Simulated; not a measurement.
## Charge state 0 of Cu_B in B (R-3m)

One charge state (0) of a substitutional impurity in B (R-3m), run in a cell of 96 host atoms with 1 B taken out and 1 Cu put in.

Program: an electronic-structure code. Level of theory: plane-wave PAW DFT, PBEsol; relaxation and single points of a defect supercell. Results are calculated unless marked as measured.

## 1. The starting structure

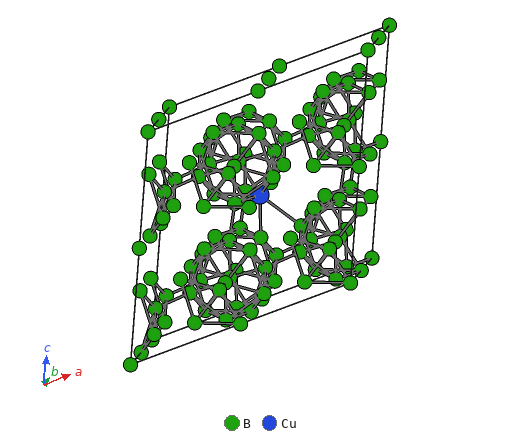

The cell as given, slightly off an axis (boron green, copper blue). Bonds to atoms that aren't drawn are left out. Some periodic images of atoms are drawn too.

The cell holds 96 atoms: 95 B and 1 Cu. Cell: a = 10.057 Å, b = 10.057 Å, c = 10.057 Å, α = 58.0°, β = 58.0°, γ = 58.0°. It derives from B (space group R-3m). Nearest the centre at fractional (0.611, 0.611, 0.315): Cu80 at 0.00 Å, B58 at 1.77 Å, B35 at 1.77 Å, B74 at 1.79 Å, B29 at 1.79 Å, B52 at 1.79 Å, B81 at 1.99 Å, B79 at 1.99 Å.

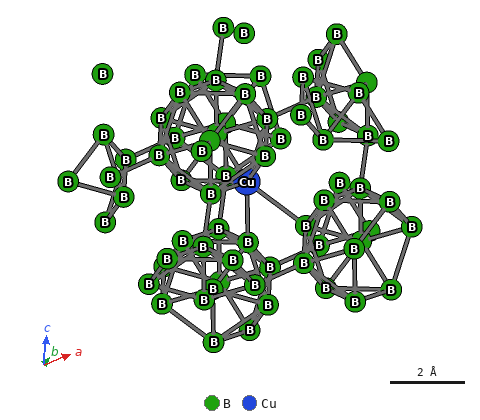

The atoms within 5 Å of the centre. Bonds to atoms that aren't drawn are left out.

Known beforehand: the electronic dielectric constant, (10.40, 10.40, 7.74), and the static one, (10.57, 10.57, 7.78), computed on the host (DFPT, PBEsol).

The cell's shortest repeat is 9.8 Å.

The run is spin-polarised, with the moment locked to 2 μB.

## 2. Relaxing the atoms, PBEsol

Random displacements of about 0.05 Å break the site symmetry at the start, so that the relaxation can reach a distorted minimum if there is one. Forces are taken at the zone centre alone. The moment is locked at 2 μB to get this spin state; other moments, where tried, are runs of their own.

Contents of q0_M2.relax/input.yaml:

```yaml
crystal:
  lattice:
    - [2.43825083, 1.40772477, 4.16655833]
    - [-2.43825083, 1.40772477, 4.16655833]
    - [0.0, -2.81544954, 4.16655833]
  atoms:
    - { symbol: B, position: [0.01061443, 0.65382878, 0.01061443] }
    - { symbol: B, position: [0.01061443, 0.01061443, 0.65382878] }
    - { symbol: B, position: [0.65382878, 0.01061443, 0.01061443] }
    - { symbol: B, position: [0.34617122, 0.98938557, 0.98938557] }
    - { symbol: B, position: [0.98938557, 0.34617122, 0.98938557] }
    - { symbol: B, position: [0.98938557, 0.98938557, 0.34617122] }
    - { symbol: B, position: [0.22158663, 0.62980954, 0.22158663] }
    - { symbol: B, position: [0.22158663, 0.22158663, 0.62980954] }
    - { symbol: B, position: [0.62980954, 0.22158663, 0.22158663] }
    - { symbol: B, position: [0.37019046, 0.77841337, 0.77841337] }
    - { symbol: B, position: [0.77841337, 0.37019046, 0.77841337] }
    - { symbol: B, position: [0.77841337, 0.77841337, 0.37019046] }
  supercell: [2, 2, 2]
  defects: [{ substitution: { at: 79, symbol: Cu } }]
basis:
  ecutwfc: 420
  xc_grid: 2
hamiltonian:
  xc: pbesol
kpoints:
  mp_grid: { grid: [1, 1, 1] }
magnetization:
  spin_polarized: true
  initial_magnetization: 2
  spin_locking: { lock_magnetization: hard }
scf:
  occupations: { method: fixed }
  max_iter: 100
output:
  forces: true
  charged_corrections: { epsilon: [10.4, 10.4, 7.74], static_epsilon: [10.57, 10.57, 7.78] }
relax:
  f_tol: 0.02
  max_steps: 80
  random_displacement: { amplitude: 0.05, seed: 9096 }
checkpoint:
  write: "../q0_M2.relax.run"
  compress: false
  write_wavefunctions: true
  write_every: 100000
```

On the command line:

```bash
$ dft run input.yaml --threads 4 --pin off --max-ram 6594MiB --backend cpu --events-out ev --progress --plain --runs-dir out
```

Numbers of over 12 decimals in the logs are rounded to 6 here.

Output:

```text
[... repeated set-up lines and file paths are left out, and long positions are rounded to six places ...]
Engine: dft, aarch64-unknown-linux-gnu
Pseudopotentials: kind: paw
Pseudopotential: B, paw, valence charge 3, recommended cutoff 420 eV (normal), B.paw
Pseudopotential: Cu, paw, valence charge 19, recommended cutoff 420 eV (normal), Cu.paw
Functional definition: PBEsol
  exchange = pbesol_x
  correlation = pbesol_c
Crystal: 96 atoms, lattice volume = 686.459 Å³
Basis set: ecut = 420 eV, 13449 PW (Γ), exchange–correlation on 144×144×144 points (8 copies of the dense FFT grid, shifted against one another)
Bands: 249, of which v1, the nominal top of the filled ones, is band 152 counted from 1 (151 counted from 0)
Symmetry: 1 space group operations
k-points: 1
Non-local potential: B, projectors of the file, l = 0: 2, l = 1: 2, l = 2: 1
Non-local potential: Cu, projectors of the file, l = 0: 3, l = 1: 2, l = 2: 3, l = 3: 1
PAW form: soft (Blöchl's): semilocal exchange-correlation on the pseudo side does not see the compensation charge
PAW frozen core: B, regenerated for the run's functional, and the local potential with it (the file was generated under x = pbe(κ = 0.804, μ = 0.219515), c = pbe(β = 0.066725))
PAW frozen core: Cu, regenerated for the run's functional, and the local potential with it (the file was generated under x = pbe(κ = 0.804, μ = 0.219515), c = pbe(β = 0.066725))
PAW one-centre angular grid: B, 110 points (default); XC on 64 Gauss nodes
PAW one-centre angular grid: Cu, 590 points (default); XC on 64 Gauss nodes
Initial density: superposition of atomic densities (chi_scale 0.1, normalization cell)
Starting moments: Σ|m| = 2 μB on 96 of 96 sites
Initial wavefunctions: pseudopotential atomic-orbital guess
Functional: x = pbesol(κ = 0.804, μ = 0.123457), c = pbesol(β = 0.046)
SCF iter   1: F=—  HF=-21128.613562 eV  |F-HF|=—  |Δ(HF+E_count)|=         —  Δρ=1.03e-1 (↑9.23e-2 ↓1.03e-1)  dr2=2.67e2  dr2_m=2.60e-1  M=2.000 μB ∫|m|=2.002 μB  β_m=0.30  ethr=3.10e-3  ⟨swp⟩=4.0  Hψ=2026  notcnv=0  defer=186
preconditioner: auto → Resta (q_TF=auto, 2.382 Å⁻¹)  ε∞=4.6  [insulator: Δε(μ)=0.177 eV  Ē_g=12.811 eV  n_scr=168 (ndim 8)  ℏωp=24.4 eV  f_vac=0.000  ε∞_Penn≈4.6]
spin=Collinear: Resta preconditioning applied to the charge; magnetization (m = ρ↑ − ρ↓) channel mixes plain (no charge-response kernel on spin).
SCF iter   2: F=—  HF=-21114.506435 eV  |F-HF|=—  |Δ(HF+E_count)|=    1.41e1  Δρ=5.84e-2 (↑5.59e-2 ↓5.84e-2)  dr2=8.91e1  dr2_m=6.05e-2  M=2.000 μB ∫|m|=2.009 μB  β_m=0.28  ethr=3.10e-3  ⟨swp⟩=3.0  Hψ=1122  notcnv=0  defer=186
SCF iter   3: F=—  HF=-21094.028101 eV  |F-HF|=—  |Δ(HF+E_count)|=    2.05e1  Δρ=3.04e-2 (↑3.02e-2 ↓3.04e-2)  dr2=3.39e1  dr2_m=2.70e-2  M=2.000 μB ∫|m|=2.020 μB  β_m=0.54  ethr=3.10e-3  ⟨swp⟩=3.0  Hψ=1033  notcnv=0  defer=183
SCF iter   4: F=—  HF=-21086.220706 eV  |F-HF|=—  |Δ(HF+E_count)|=    7.81e0  Δρ=3.98e-2 (↑3.00e-2 ↓3.98e-2)  dr2=3.62e1  dr2_m=1.82e-1  M=2.000 μB ∫|m|=2.045 μB  β_m=0.53  ethr=3.10e-3  ⟨swp⟩=3.5  Hψ=857  notcnv=0  defer=184
SCF iter   5: F=—  HF=-21083.008579 eV  |F-HF|=—  |Δ(HF+E_count)|=    3.21e0  Δρ=1.10e-2 (↑6.91e-3 ↓1.10e-2)  dr2=2.42e0  dr2_m=4.73e-2  M=2.000 μB ∫|m|=2.088 μB  β_m=0.69  ethr=3.10e-3  ⟨swp⟩=2.0  Hψ=710  notcnv=0  defer=184
SCF iter   6: F=—  HF=-21082.699254 eV  |F-HF|=—  |Δ(HF+E_count)|=   3.09e-1  Δρ=1.48e-3 (↑1.48e-3 ↓1.10e-3)  dr2=8.15e-2  dr2_m=2.22e-3  M=2.000 μB ∫|m|=2.094 μB  β_m=0.71  ethr=7.96e-4  ⟨swp⟩=2.0  Hψ=611  notcnv=0  defer=188
SCF iter   7: F=—  HF=-21082.698669 eV  |F-HF|=—  |Δ(HF+E_count)|=   5.85e-4  Δρ=1.03e-3 (↑1.03e-3 ↓6.28e-4)  dr2=1.71e-2  dr2_m=5.43e-4  M=2.000 μB ∫|m|=2.094 μB  β_m=0.85  ethr=2.68e-5  ⟨swp⟩=2.0  Hψ=608  notcnv=0  defer=190
SCF iter   8: F=—  HF=-21082.700345 eV  |F-HF|=—  |Δ(HF+E_count)|=   1.68e-3  Δρ=1.75e-4 (↑1.32e-4 ↓1.75e-4)  dr2=1.79e-3  dr2_m=2.68e-5  M=2.000 μB ∫|m|=2.093 μB  β_m=0.84  ethr=5.64e-6  ⟨swp⟩=2.0  Hψ=536  notcnv=0  defer=190
SCF iter   9: F=—  HF=-21082.700895 eV  |F-HF|=—  |Δ(HF+E_count)|=   5.51e-4  Δρ=9.99e-5 (↑7.57e-5 ↓9.99e-5)  dr2=2.51e-4  dr2_m=1.55e-6  M=2.000 μB ∫|m|=2.093 μB  β_m=0.86  ethr=5.90e-7  ⟨swp⟩=2.0  Hψ=590  notcnv=0  defer=180
SCF iter  10: F=—  HF=-21082.700909 eV  |F-HF|=—  |Δ(HF+E_count)|=   1.35e-5  Δρ=3.63e-5 (↑3.63e-5 ↓3.36e-5)  dr2=5.74e-5  dr2_m=1.15e-7  M=2.000 μB ∫|m|=2.093 μB  β_m=0.92  ethr=8.26e-8  ⟨swp⟩=2.0  Hψ=523  notcnv=0  defer=179
SCF iter  11: F=—  HF=-21082.700911 eV  |F-HF|=—  |Δ(HF+E_count)|=   2.30e-6  Δρ=3.25e-5 (↑3.25e-5 ↓3.16e-5)  dr2=2.37e-5  dr2_m=3.38e-8  M=2.000 μB ∫|m|=2.093 μB  β_m=0.77  ethr=1.89e-8  ⟨swp⟩=2.0  Hψ=560  notcnv=0  defer=181
SCF iter  12: F=—  HF=-21082.700908 eV  |F-HF|=—  |Δ(HF+E_count)|=   3.29e-6  Δρ=9.76e-6 (↑3.97e-6 ↓9.76e-6)  dr2=6.28e-7  dr2_m=1.08e-7  M=2.000 μB ∫|m|=2.093 μB  β_m=0.71  ethr=3.29e-9  ⟨swp⟩=4.0  Hψ=1116  notcnv=0
SCF iter  13: F=-21082.700908 eV  HF=-21082.700908 eV  |F-HF|=1.74e-9  |Δ(HF+E_count)|=   7.53e-8  Δρ=2.16e-6 (↑9.28e-7 ↓2.16e-6)  dr2=3.39e-8  dr2_m=8.05e-9  M=2.000 μB ∫|m|=2.093 μB  ethr=2.07e-10  ⟨swp⟩=3.0  Hψ=960  notcnv=0
SCF 1 converged in 13 iterations: F = -21082.700908 eV  dr2 = 3.39e-8
  greatest PAW one-centre occupation: 1.000 electrons in one spin orbital (limit 2), on the Cu atom at site 79 (counted from 0), in its partial waves of l = 0
relax step   1: F+E_penalty+E_count = -21082.70090762 eV  Δ(F+E_penalty+E_count) = +0.000e0 eV  max|allowed force component| = 9.780e0 eV/Å  Δτ_max = 0.0000 Å  (13 SCF iters, dr2 threshold 1.00e-5 eV, accepted)
[... the SCF cycles and remarks between the steps are left out from here to the last step ...]
relax step   2: F+E_penalty+E_count = -21086.01647366 eV  Δ(F+E_penalty+E_count) = -3.316e0 eV  max|allowed force component| = 6.477e0 eV/Å  Δτ_max = 0.0876 Å  (7 SCF iters, dr2 threshold 1.00e-4 eV, accepted)
relax step   3: F+E_penalty+E_count = -21087.94632895 eV  Δ(F+E_penalty+E_count) = -1.930e0 eV  max|allowed force component| = 1.293e0 eV/Å  Δτ_max = 0.1325 Å  (7 SCF iters, dr2 threshold 1.00e-4 eV, accepted)
relax step   4: F+E_penalty+E_count = -21087.87561635 eV  Δ(F+E_penalty+E_count) = +7.071e-2 eV  max|allowed force component| = 8.857e-1 eV/Å  Δτ_max = 0.2000 Å  (6 SCF iters, dr2 threshold 1.00e-4 eV, rejected (line search))
relax step   5: F+E_penalty+E_count = -21088.04608808 eV  Δ(F+E_penalty+E_count) = -9.976e-2 eV  max|allowed force component| = 3.202e-1 eV/Å  Δτ_max = 0.0876 Å  (9 SCF iters, accepted)
relax step   6: F+E_penalty+E_count = -21088.06248012 eV  Δ(F+E_penalty+E_count) = -1.639e-2 eV  max|allowed force component| = 1.040e-1 eV/Å  Δτ_max = 0.0827 Å  (7 SCF iters, dr2 threshold 6.41e-6 eV, accepted)
relax step   7: F+E_penalty+E_count = -21088.06495331 eV  Δ(F+E_penalty+E_count) = -2.473e-3 eV  max|allowed force component| = 7.262e-2 eV/Å  Δτ_max = 0.0158 Å  (7 SCF iters, dr2 threshold 6.76e-7 eV, accepted)
relax step   8: F+E_penalty+E_count = -21088.06602360 eV  Δ(F+E_penalty+E_count) = -1.070e-3 eV  max|allowed force component| = 9.863e-3 eV/Å  Δτ_max = 0.0066 Å  (6 SCF iters, dr2 threshold 5.57e-7 eV, accepted)
iter 1 solved again at ethr=1.50e-11 eV; its pass at ethr=3.10e-3 eV (dr2=4.56e-8 eV) is discarded
SCF iter   1: F=—  HF=-21088.066024 eV  |F-HF|=—  |Δ(HF+E_count)|=         —  Δρ=1.43e-6 (↑1.42e-6 ↓1.43e-6)  dr2=4.57e-8  dr2_m=5.91e-10  M=2.000 μB ∫|m|=2.092 μB  β_m=0.30  ethr=1.50e-11  ⟨swp⟩=1.0  Hψ=1138  notcnv=0  defer=178
iter 2 did not close the SCF: its close was put off for a magnetic moment that had not settled (scf_convergence_deferred on its scf_iter line)
SCF iter   2: F=-21088.066024 eV  HF=-21088.066024 eV  |F-HF|=3.14e-9  |Δ(HF+E_count)|=  1.20e-10  Δρ=1.11e-6 (↑9.33e-7 ↓1.11e-6)  dr2=2.22e-8  dr2_m=5.46e-10  M=2.000 μB ∫|m|=2.092 μB  β_m=0.37  ethr=1.50e-11  ⟨swp⟩=3.0  Hψ=931  notcnv=0
SCF iter   3: F=-21088.066024 eV  HF=-21088.066024 eV  |F-HF|=1.32e-9  |Δ(HF+E_count)|=   1.19e-9  Δρ=7.30e-7 (↑7.30e-7 ↓7.08e-7)  dr2=1.18e-8  dr2_m=1.83e-10  M=2.000 μB ∫|m|=2.092 μB  ethr=7.30e-12  ⟨swp⟩=1.0  Hψ=1125  notcnv=0
SCF 9 converged in 3 iterations: F = -21088.066024 eV  dr2 = 1.18e-8
relax step   9: F+E_penalty+E_count = -21088.06602362 eV  Δ(F+E_penalty+E_count) = -1.566e-8 eV  max|allowed force component| = 9.862e-3 eV/Å  Δτ_max = 0.0000 Å  (3 SCF iters, accepted)
NSCF: frozen V_eff on 1 k-points
the band table was solved once a step of the walk had ended and its energy, with any forces and stress, was formed, with the checks that follow a solve (2472 applications of the Hamiltonian). They found nothing against the state; [...]
SCF converged after 3 iterations
Magnetization: 2.0000 μB (153.0000 up, 151.0000 down)
Absolute magnetization: 2.1011 μB (∫|ρ↑−ρ↓|, with the PAW one-centre terms)
Spin contamination: 0.0017 ħ² per cell (⟨S²⟩ above its minimum at these occupations)
Per-site moments (μB) at R_I (Å): [(0.0054983, 0.690845), (0.00197247, 0.691238), (0.00549079, 0.690840), [... 93 left out ...]
Free energy (F): -21088.066024 eV
Harris-Foulkes:  -21088.066024 eV  (|F-HF|=1.32e-9)
Internal energy: -21088.066024 eV  (E = F + TS)
E sigma→0 (E₀):  -21088.066024 eV
Fermi energy:    9.960610 (↑ 10.068287, ↓ 9.184152) eV
--- Per-component energies (eV) ---
  E_band       = 298.556337
  E_kinetic    = 5068.548279
  E_local      = -9757.971766  (includes V_loc(G=0)·N_el)
  E_nonlocal   = 1465.299054
  E_hartree    = 4002.002710
  E_xc         = -3167.355096
  E_vxc        = -3785.874116  (∫ρ·V_xc dr)
  E_paw        = -8791.813777  (= ΣΔE_a)
  E_vpaw       = -695.455675  (= ΣTr[D̂ρ^β])
  E_aug_tail   = 0.000003  (compensation charges beyond the density's cutoff)
  E_ewald      = -9908.379172
  E_core_change = 1.603741  (= ΣΔE_core)
  E_smearing   = -0.000000  (= −TS)
  E_closure    = -0.000000  (closes the sum)
  Σ components = -21088.066024   (vs F -21088.066024, Δ=0.00e0)
--- Forces (eV/Å), atoms counted from 1 ---
  atom   1  B     -0.00023253     0.00070153     0.00031961
  atom   2  B      0.00062293    -0.00279109     0.00147583
  [... 26 atoms left out ...]
  atom  29  B     -0.00366052     0.00046981     0.00754465
  [... 5 atoms left out ...]
  atom  35  B      0.00225837     0.00518413     0.00294513
  atom  36  B      0.00217491     0.00282088     0.00021125
  [... 15 atoms left out ...]
  atom  52  B      0.00431908     0.00265748     0.00721097
  [... 5 atoms left out ...]
  atom  58  B     -0.00406858     0.00027151     0.00285107
  [... 1 atom left out ...]
  atom  60  B      0.00361766     0.00165985    -0.00140855
  [... 13 atoms left out ...]
  atom  74  B      0.00216914     0.00253449     0.00084781
  [... 4 atoms left out ...]
  atom  79  B     -0.00164989     0.00644200    -0.00093674
  atom  80  Cu    -0.00217552    -0.00439440     0.00065003
  atom  81  B      0.00354575     0.00714283    -0.00117832
  [... 15 atoms left out ...]
  max |Σ_I F_I| component: 1.08e-4 eV/Å
--- Band table (eV) ---
  k-point 0 ↑: bands = ["-104.0619", "-61.6987", "-61.5710", "-61.4640", [... 241 left out ...] "18.9711", "19.0084", "19.0191", "19.0680"]
  k-point 0 ↓: bands = ["-103.8316", "-61.4111", "-61.3866", "-61.2630", [... 241 left out ...] "19.0080", "19.0452", "19.0545", "19.0965"]
--- Relaxed structure (9 steps of the walk, 8 accepted, 0 SCFs on fresh bases) ---
  F+E_penalty+E_count = -21088.06602362 eV   max|allowed force component| = 9.862e-3 eV/Å
  atoms:
    - { symbol: B, position: [0.004116, 0.326394, 0.007962] }
    - { symbol: B, position: [0.005297, 0.004628, 0.326901] }
    [... 26 atoms left out ...]
    - { symbol: B, position: [0.480850, 0.668348, 0.517090] }
    [... 5 atoms left out ...]
    - { symbol: B, position: [0.376134, 0.687437, 0.399719] }
    - { symbol: B, position: [0.398477, 0.881167, 0.185343] }
    [... 15 atoms left out ...]
    - { symbol: B, position: [0.669030, 0.480164, 0.517117] }
    [... 5 atoms left out ...]
    - { symbol: B, position: [0.688174, 0.375433, 0.399676] }
    [... 1 atom left out ...]
    - { symbol: B, position: [0.881736, 0.397926, 0.185350] }
    [... 13 atoms left out ...]
    - { symbol: B, position: [0.501055, 0.500443, 0.334621] }
    [... 4 atoms left out ...]
    - { symbol: B, position: [0.623328, 0.821274, 0.092763] }
    - { symbol: Cu, position: [0.631269, 0.630515, 0.298228] }
    - { symbol: B, position: [0.821942, 0.622736, 0.092715] }
    [... 15 atoms left out ...]
```

Run time: 66 s. Hardware: 4 threads of Arm Neoverse V2, shared host; peak memory 1.4 GiB; 4.3 min of CPU time.

Step by step:

```tsv
step	energy less that of the first step (eV)	largest force component (eV/Å)
1	0.0000	9.7800
2	-3.3156	6.4772
3	-5.2454	1.2934
4	-5.1747	0.8857
5	-5.3452	0.3202
6	-5.3616	0.1040
7	-5.3640	0.0726
8	-5.3651	0.0099
9	-5.3651	0.0099
```

Relaxation step 4 was tried and not accepted.

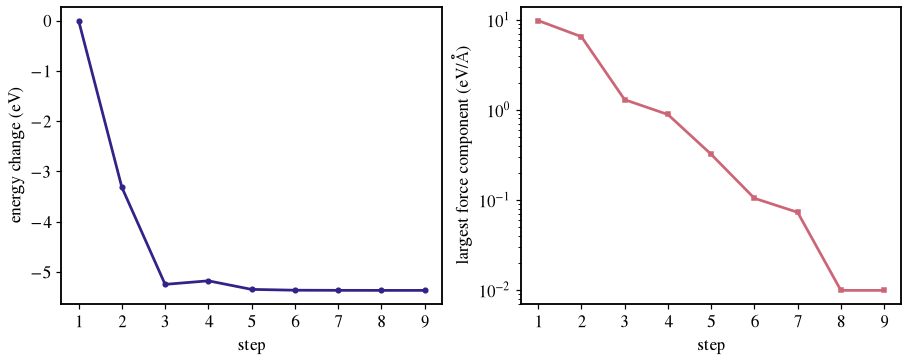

Energy and largest force along the relaxation.

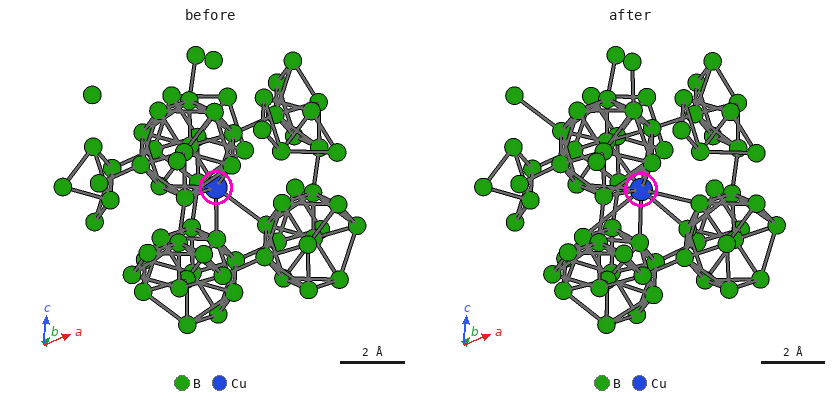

Before and after: the atoms that start within 5 Å of the centre. Cu80, which moves most, is ringed if it is among them. Bonds to atoms that aren't drawn are left out.

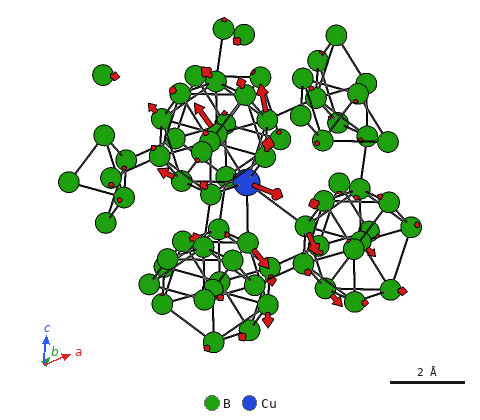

Displacements in the relaxation from the typed sites near the centre, exaggerated, the mean shift taken out; the longest in the cell stands for 0.29 Å. Bonds to atoms that aren't drawn are left out.

The atoms that moved most (Å, from the sites as typed, ahead of the random displacement, the mean shift of all atoms taken out):

```tsv
atom	dx	dy	dz	length
Cu80	0.000	0.210	0.195	0.287
B52	0.048	-0.176	0.031	0.185
B29	-0.048	-0.175	0.031	0.184
B81	-0.027	0.158	0.007	0.161
B79	0.027	0.158	0.007	0.160
B58	0.079	-0.086	-0.003	0.117
B35	-0.078	-0.086	-0.003	0.117
B18	0.000	-0.096	-0.037	0.103
```

The largest force component ends at 0.0099 eV/Å, within the tolerance of 0.02 eV/Å. The energy fell by 5.37 eV, counted from the randomly displaced start.

Neighbours of Cu80 at the end:

```tsv
atom	distance (Å)
B81	1.941
B79	1.941
B52	2.007
B29	2.007
B58	2.059
B35	2.059
B74	2.088
B60	2.578
B36	2.580
```

[end of part 1 of 2]

[Logs are printed without paths, hosts, clocks, repeated set-up lines and the standing remarks that a program may print on its own settings, such as how far it seeks lower states.]

[Hosts, paths, dates, database ids (printed as entryN), source tags and the programs' standing remarks are cut or masked in the printed files.]

[A defect's name tells the site on which it was built; relaxed atoms can leave that site.]

[For some hosts the program warned that the k-mesh of the response run may be too coarse for force constants and the static dielectric constant; such warnings are not shown here.]
